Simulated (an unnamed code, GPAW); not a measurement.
# CdBr2 (model structure) sheet: optical absorption

A sheet has no bulk dielectric constant, so the results for CdBr2 (model structure) are given per area. The cell was made here by substitution or stacking, whether or not such a phase is known. The cell is first relaxed with the unnamed code.

Main program and level: GPAW 26.7.0; DFT, RPBE, plane-wave PAW (GPAW data sets), scalar-relativistic, RPA, optical limit.

### 1. The structure

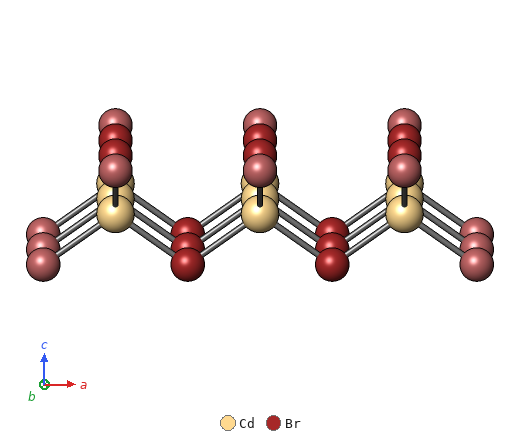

The starting structure, seen nearly edge on (cadmium orange, bromine red). 2×2×1 cells are drawn. Some periodic images of atoms are drawn too.

The cell holds 3 atoms: 1 Cd and 2 Br. Its edges and angles: a = 4.457 Å, b = 4.457 Å, c = 30.085 Å, α = 90.0°, β = 90.0°, γ = 90.0°. All Cl replaced by Br in a single layer of CdCl2. Vacuum lies along c. The height across the vacuum is the one that the program set for its solve, not the one typed.

Coordinates:

```cif
data_structure
_symmetry_space_group_name_H-M 'P 1'
_symmetry_Int_Tables_number 1
_cell_length_a 4.4567
_cell_length_b 4.4567
_cell_length_c 30.0850
_cell_angle_alpha 90.000
_cell_angle_beta 90.000
_cell_angle_gamma 90.000
_cell_volume 597.54
loop_
_atom_site_label
_atom_site_type_symbol
_atom_site_fract_x
_atom_site_fract_y
_atom_site_fract_z
_atom_site_occupancy
Cd1 Cd 0.00000 0.00000 0.31369 1
Br2 Br 0.50000 0.00000 0.26146 1
Br3 Br 0.00000 0.50000 0.36592 1
```

### 2. Relaxation

The structure was built or cut out here, so it is relaxed before any spectrum is computed.

This step: DFT, RPBE, plane-wave PAW, default files, scalar-relativistic, relaxation (unnamed code).

File input.yaml:

```yaml
crystal:
  lattice:
    - [4.4566655, 0.0, 0.0]
    - [0.0, 4.4566655, 0.0]
    - [0.0, 0.0, 18.87485745]
  atoms:
    - { symbol: Cd, position: [0.0, 0.0, 0.5] }
    - { symbol: Br, position: [0.5, 0.0, 0.4167539] }
    - { symbol: Br, position: [0.0, 0.5, 0.5832461] }
  periodic: [true, true, false]
kpoints:
  mp_grid: { grid: [5, 5, 1] }
scf:
  occupations: { method: fermi_dirac, width: 0.05 }
hamiltonian:
  xc: rpbe
output:
  forces: true
  stress: true
relax:
  f_tol: 0.02
  max_steps: 50
  cell: {}
```

Started as:

```console
dft run input.yaml --threads 1 --pin off --max-ram 4096MiB --backend cpu --events-out ev --progress --plain --runs-dir out
```

Numbers of over 12 decimals in the logs are rounded to 6 here.

The program printed:

```text
Warning: crystal.periodic: the lattice vector that does not repeat stood 0.000° off the slab's normal, 18.875 Å along it as the deck builds it. The run solves the slab on a vector along the normal, 30.085 Å long, with every atom where it was (on the deck's vector they left 15.73 Å outside them, and the widest stretch free of ions among them is 1.57 Å). A fractional position that the run reports is one of the run's ce [...]
crystal.periodic: the lattice vector that does not repeat stood 0.000° off the slab's normal, 18.875 Å along it as the deck builds it. The run solves the slab on a vector along the normal, 30.085 Å long, with every atom where it was (on the deck's vector they left 15.73 Å outside them, and the widest stretch free of ions among them is 1.57 Å). A fractional position that the run reports is one of the run's cell, which [...]
Engine: dft, aarch64-unknown-linux-gnu
Pseudopotentials: kind: paw
Pseudopotential: Cd, paw, valence charge 20, recommended cutoff 420 eV (normal), Cd.paw
Pseudopotential: Br, paw, valence charge 7, recommended cutoff 420 eV (normal), Br.paw
Functional definition: RPBE
  parameter kappa = 0.804
  parameter beta = 0.066725
  exchange = rpbe_x(kappa = kappa, mu = beta*pi^2/3)
  correlation = pbe_c(beta = beta)
Crystal: 3 atoms, lattice volume = 597.545 Å³
Basis set: ecut = 420 eV, 11757 PW (Γ), exchange–correlation on 60×60×432 points (8 copies of the dense FFT grid, shifted against one another)
Bands: 21, of which v1, the nominal top of the filled ones, is band 17 counted from 1 (16 counted from 0)
Symmetry: 8 space group operations
Space group: P-4m2 (ITA 115), of the structure as read, at distance tolerance 8.4e-5 Å
k-points: 6 of 25
Non-local potential: Cd, projectors of the file, l = 0: 3, l = 1: 2, l = 2: 2, l = 3: 1
Non-local potential: Br, projectors of the file, l = 0: 2, l = 1: 2, l = 2: 2
PAW form: soft (Blöchl's): semilocal exchange-correlation on the pseudo side does not see the compensation charge
PAW frozen core: Cd, regenerated for the run's functional, and the local potential with it (the file was generated under x = pbe(κ = 0.804, μ = 0.219515), c = pbe(β = 0.066725))
PAW frozen core: Br, regenerated for the run's functional, and the local potential with it (the file was generated under x = pbe(κ = 0.804, μ = 0.219515), c = pbe(β = 0.066725))
PAW one-centre angular grid: Cd, 590 points (default); XC on 64 Gauss nodes
PAW one-centre angular grid: Br, 110 points (default); XC on 64 Gauss nodes
Initial density: superposition of atomic densities (neutral atoms: chi_scale 0, normalization atom), corrected by the library's trained network
Initial wavefunctions: pseudopotential atomic-orbital guess
Functional: x = rpbe, c = pbe(β = 0.066725)
SCF iter   1: F=—  HF=-13844.428555 eV  |F-HF|=—  |Δ(HF+E_count)|=         —  Δρ=1.14e-3  dr2=9.32e-3  ethr=1.77e-3  ⟨swp⟩=14.2  Hψ=978  notcnv=0
preconditioner: auto → Resta (q_TF=auto, 1.692 Å⁻¹)  ε∞=1.5  [insulator: Δε(μ)=2.882 eV  Ē_g=11.280 eV  σ=0.050 eV  W_gap=1.00  n_scr=52 (ndim 8)  ℏωp=7.7 eV  f_vac=0.788  D(μ)=0.00/eV (n_scr^D=0)  ε∞_Penn≈1.5  vacuum switching on, ρ_ref=9.2e-3 e/Å³]
SCF iter   2: F=—  HF=-13844.431052 eV  |F-HF|=—  |Δ(HF+E_count)|=   2.50e-3  Δρ=4.19e-4  dr2=9.24e-4  ethr=2.74e-5  ⟨swp⟩=4.0  Hψ=369  notcnv=0
SCF iter   3: F=—  HF=-13844.431290 eV  |F-HF|=—  |Δ(HF+E_count)|=   2.38e-4  Δρ=2.02e-4  dr2=1.67e-4  ethr=2.72e-6  ⟨swp⟩=2.3  Hψ=209  notcnv=0
SCF iter   4: F=—  HF=-13844.431548 eV  |F-HF|=—  |Δ(HF+E_count)|=   2.57e-4  Δρ=1.09e-4  dr2=6.07e-5  ethr=4.91e-7  ⟨swp⟩=2.5  Hψ=235  notcnv=0
SCF iter   5: F=—  HF=-13844.431578 eV  |F-HF|=—  |Δ(HF+E_count)|=   3.05e-5  Δρ=2.10e-5  dr2=4.06e-6  ethr=1.78e-7  ⟨swp⟩=2.5  Hψ=219  notcnv=0
SCF iter   6: F=—  HF=-13844.431580 eV  |F-HF|=—  |Δ(HF+E_count)|=   1.90e-6  Δρ=7.09e-6  dr2=5.45e-7  ethr=1.19e-8  ⟨swp⟩=2.5  Hψ=223  notcnv=0
SCF iter   7: F=-13844.431580 eV  HF=-13844.431580 eV  |F-HF|=5.33e-9  |Δ(HF+E_count)|=   5.79e-8  Δρ=1.06e-6  dr2=6.15e-9  ethr=2.94e-10  ⟨swp⟩=6.5  Hψ=557  notcnv=0
SCF 1 converged in 7 iterations: F = -13844.431580 eV  dr2 = 6.15e-9
  greatest PAW one-centre occupation: 1.000 electrons in one spin orbital (limit 2), on the Cd atom at site 0 (counted from 0), in its partial waves of l = 0
relax step   1: F+E_penalty+E_count = -13844.43158001 eV  Δ(F+E_penalty+E_count) = +0.000e0 eV  max|allowed force component| = 1.675e-1 eV/Å  Δτ_max = 0.0000 Å  P = -0.684 N/m  Ω = 597.545 Å³  fix = [c, alpha, beta]  reactions: c +0.000 N/m  (7 SCF iters, dr2 threshold 1.00e-7 eV, accepted)
Crystal: 3 atoms, lattice volume = 590.686 Å³
Basis set: ecut = 420 eV, 11653 PW (Γ), exchange–correlation on 60×60×432 points (8 copies of the dense FFT grid, shifted against one another)
Initial density: handed on by an earlier stage of this run
Initial wavefunctions: those handed on with the density
iter 1 solved again at ethr=6.18e-6 eV; its pass at ethr=3.10e-3 eV (dr2=2.10e-3 eV) is discarded
SCF iter   1: F=—  HF=-13844.444079 eV  |F-HF|=—  |Δ(HF+E_count)|=         —  Δρ=5.06e-4  dr2=2.25e-3  ethr=6.18e-6  ⟨swp⟩=3.0  Hψ=859  notcnv=0
preconditioner: auto → Resta (q_TF=auto, 1.695 Å⁻¹)  ε∞=1.5  [insulator: Δε(μ)=2.983 eV  Ē_g=11.340 eV  σ=0.050 eV  W_gap=1.00  n_scr=52 (ndim 8)  ℏωp=7.8 eV  f_vac=0.789  D(μ)=0.00/eV (n_scr^D=0)  ε∞_Penn≈1.5  vacuum switching on, ρ_ref=9.3e-3 e/Å³]
SCF iter   2: F=—  HF=-13844.443587 eV  |F-HF|=—  |Δ(HF+E_count)|=   4.92e-4  Δρ=2.44e-4  dr2=2.07e-4  ethr=6.18e-6  ⟨swp⟩=2.0  Hψ=161  notcnv=0
SCF iter   3: F=—  HF=-13844.443555 eV  |F-HF|=—  |Δ(HF+E_count)|=   3.22e-5  Δρ=9.11e-5  dr2=3.23e-5  ethr=6.08e-7  ⟨swp⟩=2.0  Hψ=202  notcnv=0
SCF iter   4: F=—  HF=-13844.443562 eV  |F-HF|=—  |Δ(HF+E_count)|=   7.30e-6  Δρ=1.89e-5  dr2=1.66e-6  ethr=9.49e-8  ⟨swp⟩=3.2  Hψ=242  notcnv=0
SCF iter   5: F=-13844.443563 eV  HF=-13844.443563 eV  |F-HF|=2.07e-8  |Δ(HF+E_count)|=   6.99e-7  Δρ=6.25e-6  dr2=1.57e-7  ethr=8.82e-10  ⟨swp⟩=6.0  Hψ=547  notcnv=0
SCF 2 converged in 5 iterations: F = -13844.443563 eV  dr2 = 1.57e-7
relax step   2: F+E_penalty+E_count = -13844.44356261 eV  Δ(F+E_penalty+E_count) = -1.198e-2 eV  max|allowed force component| = 5.057e-2 eV/Å  Δτ_max = 0.0438 Å  P = -0.219 N/m  Ω = 590.686 Å³  energy of the carried Pulay correction = +1.676e-4 eV  fix = [c, alpha, beta]  reactions: c -0.000 N/m  (5 SCF iters, dr2 threshold 3.00e-7 eV, accepted)
Crystal: 3 atoms, lattice volume = 584.883 Å³
Basis set: ecut = 420 eV, 11509 PW (Γ), exchange–correlation on 60×60×432 points (8 copies of the dense FFT grid, shifted against one another)
iter 1 solved again at ethr=1.03e-6 eV; its pass at ethr=3.10e-3 eV (dr2=3.49e-4 eV) is discarded
SCF iter   1: F=—  HF=-13844.447601 eV  |F-HF|=—  |Δ(HF+E_count)|=         —  Δρ=2.22e-4  dr2=4.09e-4  ethr=1.03e-6  ⟨swp⟩=4.0  Hψ=876  notcnv=0
preconditioner: auto → Resta (q_TF=auto, 1.698 Å⁻¹)  ε∞=1.5  [insulator: Δε(μ)=3.008 eV  Ē_g=11.329 eV  σ=0.050 eV  W_gap=1.00  n_scr=52 (ndim 8)  ℏωp=7.8 eV  f_vac=0.788  D(μ)=0.00/eV (n_scr^D=0)  ε∞_Penn≈1.5  vacuum switching on, ρ_ref=9.3e-3 e/Å³]
SCF iter   2: F=—  HF=-13844.447538 eV  |F-HF|=—  |Δ(HF+E_count)|=   6.25e-5  Δρ=1.08e-4  dr2=5.61e-5  ethr=1.03e-6  ⟨swp⟩=2.0  Hψ=159  notcnv=0
SCF iter   3: F=—  HF=-13844.447514 eV  |F-HF|=—  |Δ(HF+E_count)|=   2.39e-5  Δρ=3.86e-5  dr2=9.30e-6  ethr=1.65e-7  ⟨swp⟩=2.0  Hψ=202  notcnv=0
SCF iter   4: F=—  HF=-13844.447516 eV  |F-HF|=—  |Δ(HF+E_count)|=   1.15e-6  Δρ=1.09e-5  dr2=5.54e-7  ethr=2.74e-8  ⟨swp⟩=3.0  Hψ=245  notcnv=0
SCF iter   5: F=-13844.447516 eV  HF=-13844.447516 eV  |F-HF|=2.98e-8  |Δ(HF+E_count)|=   1.51e-7  Δρ=3.52e-6  dr2=4.95e-8  ethr=4.70e-10  ⟨swp⟩=6.0  Hψ=540  notcnv=0
SCF 3 converged in 5 iterations: F = -13844.447516 eV  dr2 = 4.95e-8
relax step   3: F+E_penalty+E_count = -13844.44751579 eV  Δ(F+E_penalty+E_count) = -3.953e-3 eV  max|allowed force component| = 3.191e-2 eV/Å  Δτ_max = 0.0160 Å  P = -0.194 N/m  Ω = 584.883 Å³  energy of the carried Pulay correction = +3.119e-4 eV  fix = [c, alpha, beta]  reactions: c -0.000 N/m  (5 SCF iters, dr2 threshold 1.60e-7 eV, accepted)
[...]
relax step   4: F+E_penalty+E_count = -13844.45427064 eV  Δ(F+E_penalty+E_count) = -6.755e-3 eV  max|allowed force component| = 6.701e-3 eV/Å  Δτ_max = 0.0545 Å  P = +0.009 N/m  Ω = 561.280 Å³  energy of the carried Pulay correction = +9.245e-4 eV  fix = [c, alpha, beta]  reactions: c +0.000 N/m  (6 SCF iters, dr2 threshold 6.36e-8 eV, accepted)
Initial wavefunctions: pseudopotential atomic-orbital guess (no wavefunctions were taken with the density)
iter 1 solved again at ethr=1.22e-5 eV; its pass at ethr=3.10e-3 eV (dr2=4.14e-3 eV) is discarded
SCF iter   1: F=—  HF=-13844.453271 eV  |F-HF|=—  |Δ(HF+E_count)|=         —  Δρ=4.50e-5  dr2=1.89e-6  ethr=1.22e-5  ⟨swp⟩=3.0  Hψ=1271  notcnv=0
eigensolver tolerance schedule: the retry pair's looser diagonalisation over-reported the residual by 2189.16 of it (diagonalisation noise at an unbounded share of the residual, at the tolerance the schedule requests for it); recorded, not acted on — ethr = c·dr2/N_el stays at c = 1.0e-1
preconditioner: auto → Resta (q_TF=auto, 1.710 Å⁻¹)  ε∞=1.5  [insulator: Δε(μ)=3.042 eV  Ē_g=11.363 eV  σ=0.050 eV  W_gap=1.00  n_scr=52 (ndim 8)  ℏωp=8.0 eV  f_vac=0.784  D(μ)=0.00/eV (n_scr^D=0)  ε∞_Penn≈1.5  vacuum switching on, ρ_ref=9.4e-3 e/Å³]
SCF iter   2: F=—  HF=-13844.453276 eV  |F-HF|=—  |Δ(HF+E_count)|=   4.23e-6  Δρ=2.01e-5  dr2=5.48e-7  ethr=5.55e-9  ⟨swp⟩=4.2  Hψ=374  notcnv=0
SCF iter   3: F=—  HF=-13844.453276 eV  |F-HF|=—  |Δ(HF+E_count)|=   7.29e-7  Δρ=7.38e-6  dr2=1.06e-7  ethr=1.61e-9  ⟨swp⟩=2.3  Hψ=207  notcnv=0
SCF iter   4: F=—  HF=-13844.453276 eV  |F-HF|=—  |Δ(HF+E_count)|=   7.00e-8  Δρ=1.23e-6  dr2=3.95e-9  ethr=3.11e-10  ⟨swp⟩=3.2  Hψ=265  notcnv=0
SCF iter   5: F=—  HF=-13844.453276 eV  |F-HF|=—  |Δ(HF+E_count)|=   3.87e-9  Δρ=3.83e-7  dr2=2.67e-10  ethr=1.16e-11  ⟨swp⟩=2.8  Hψ=206  notcnv=0
SCF iter   6: F=—  HF=-13844.453276 eV  |F-HF|=—  |Δ(HF+E_count)|=  6.77e-10  Δρ=8.12e-8  dr2=4.05e-11  ethr=1.00e-12  ⟨swp⟩=2.5  Hψ=236  notcnv=0
SCF iter   7: F=-13844.453276 eV  HF=-13844.453276 eV  |F-HF|=8.55e-11  |Δ(HF+E_count)|=  4.00e-11  Δρ=1.81e-8  dr2=1.48e-12  ethr=1.00e-12  ⟨swp⟩=8.0  Hψ=697  notcnv=0
SCF 5 converged in 7 iterations: F = -13844.453276 eV  dr2 = 1.48e-12
relax step   5: F+E_penalty+E_count = -13844.45327636 eV  Δ(F+E_penalty+E_count) = +9.943e-4 eV  max|allowed force component| = 6.573e-3 eV/Å  Δτ_max = 0.0000 Å  P = +0.009 N/m  Ω = 561.280 Å³  fix = [c, alpha, beta]  reactions: c +0.000 N/m  stress off target by 9.16e-3 N/m on what of the cell is left free  SCF on the basis re-selected at this cell (its energy is not comparable with the rows above)  (7 SCF iters)
basis re-selected at this cell: Δ(F+E_penalty+E_count) = +9.943e-4 eV, ΔP = +0.001 N/m vs the last step (what re-selecting the basis moved, of the pressure what is left beyond the Pulay correction that the steps carried, after the strain that the cell walked since its last selection, with what the two solves' SCF thresholds leave and, on support functions, any second-order correction that the steps lacked; it is no m [...]
SCF converged after 7 iterations
Free energy (F): -13844.453276 eV
Harris-Foulkes:  -13844.453276 eV  (|F-HF|=8.55e-11)
Internal energy: -13844.453276 eV  (E = F + TS)
E sigma→0 (E₀):  -13844.453276 eV
Fermi energy:    -5.650704 eV
--- Per-component energies (eV) ---
  E_band       = -949.480658
  E_kinetic    = 768.645017
  E_local      = -39724.038405  (includes V_loc(G=0)·N_el)
  E_nonlocal   = 172.691996
  E_hartree    = 19411.515273
  E_xc         = -705.128310
  E_vxc        = -425.067299  (∫ρ·V_xc dr)
  E_paw        = -8597.444406  (= ΣΔE_a)
  E_vpaw       = -564.742558  (= ΣTr[D̂ρ^β])
  E_aug_tail   = 0.000013  (compensation charges beyond the density's cutoff)
  E_ewald      = 14829.536712
  E_core_change = -0.231166  (= ΣΔE_core)
  E_smearing   = -0.000000  (= −TS)
  E_closure    = -0.000000  (closes the sum)
  Σ components = -13844.453276   (vs F -13844.453276, Δ=0.00e0)
--- Forces (eV/Å), atoms counted from 1 ---
  atom   1  Cd    -0.00000000    -0.00000000     0.00000000
  atom   2  Br     0.00000000     0.00000000     0.00657277
  atom   3  Br     0.00000000     0.00000000    -0.00657277
  max |Σ_I F_I| component: 8.33e-17 eV/Å
--- 2D stress c σ (N/m, compression-positive) ---
        0.009161       0.000000      -0.000000
        0.000000       0.009161      -0.000000
       -0.000000      -0.000000       0.000000
  P = ½ c Tr σ = 0.0092 N/m
--- Relaxed structure (4 steps of the walk, 4 accepted, 1 SCFs on fresh bases) ---
  F+E_penalty+E_count = -13844.45327636 eV   max|allowed force component| = 6.573e-3 eV/Å   (the final SCF, on the basis selected at the relaxed cell)
  cell:  # Å, volume = 561.2804 Å³
    - [4.319313, 0, 0]
    - [0, 4.319313, 0.0]
    - [0, 0.0, 30.085033]
  atoms:
    - { symbol: Cd, position: [0, 0, 0.313692] }
    - { symbol: Br, position: [0.5, 0, 0.260577] }
    - { symbol: Br, position: [0, 0.5, 0.366807] }
```

Run time: 25 s. Hardware: 1 thread of Arm Neoverse V2, shared host; peak memory 0.52 GiB.

With the open boundary the program solves in a cell lengthened to 30.1 Å along the normal; volumes below are of that cell.

Step by step:

```tsv
step	energy less that of the first step (eV)	largest force component (eV/Å)	volume (Å³)
1	0.0000	0.1675	597.54
2	-0.0120	0.0506	590.69
3	-0.0159	0.0319	584.88
4	-0.0227	0.0067	561.28
5*	-0.0217	0.0066	561.28
```

Relaxation steps marked * repeat the geometry before them on a plane-wave basis chosen anew for their cell, so energy and pressure can jump there.

Forces are held to the 8 operations that the run works with; a distortion that breaks them can't arise in this run.

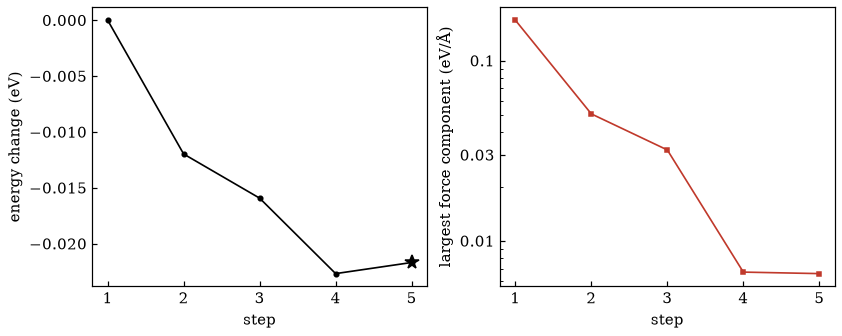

Energy and largest force along the relaxation. Stars mark steps on a basis chosen anew.

```tsv
cell as run	before	after	change
a (Å)	4.457	4.319	-3.1 %
b (Å)	4.457	4.319	-3.1 %
```

The atoms that moved most (Å, along periodic axes as changes of fractional coordinates times the final cell, across vacuum about the mean position):

```tsv
atom	dx	dy	dz	length
Br3	0.000	0.000	0.027	0.027
Br2	0.000	0.000	-0.027	0.027
```

Final coordinates:

```cif
data_structure
_symmetry_space_group_name_H-M 'P 1'
_symmetry_Int_Tables_number 1
_cell_length_a 4.3193
_cell_length_b 4.3193
_cell_length_c 30.0850
_cell_angle_alpha 90.000
_cell_angle_beta 90.000
_cell_angle_gamma 90.000
_cell_volume 561.28
loop_
_atom_site_label
_atom_site_type_symbol
_atom_site_fract_x
_atom_site_fract_y
_atom_site_fract_z
_atom_site_occupancy
Cd1 Cd 0.00000 0.00000 0.31369 1
Br2 Br 0.50000 0.00000 0.26058 1
Br3 Br 0.00000 0.50000 0.36681 1
```

The relaxation ends with a largest force component of 0.0066 eV/Å.

(Part 1 of 2 ends here.)

[Machine, clock and banner lines and Python warnings are left out of the logs.]

[Logs are printed without paths, hosts, clocks, repeated set-up lines and the standing remarks that a program may print on its own settings, such as how far it seeks lower states.]

[Hosts, paths, dates, database ids (printed as entryN), source tags and the programs' standing remarks are cut or masked in the printed files.]
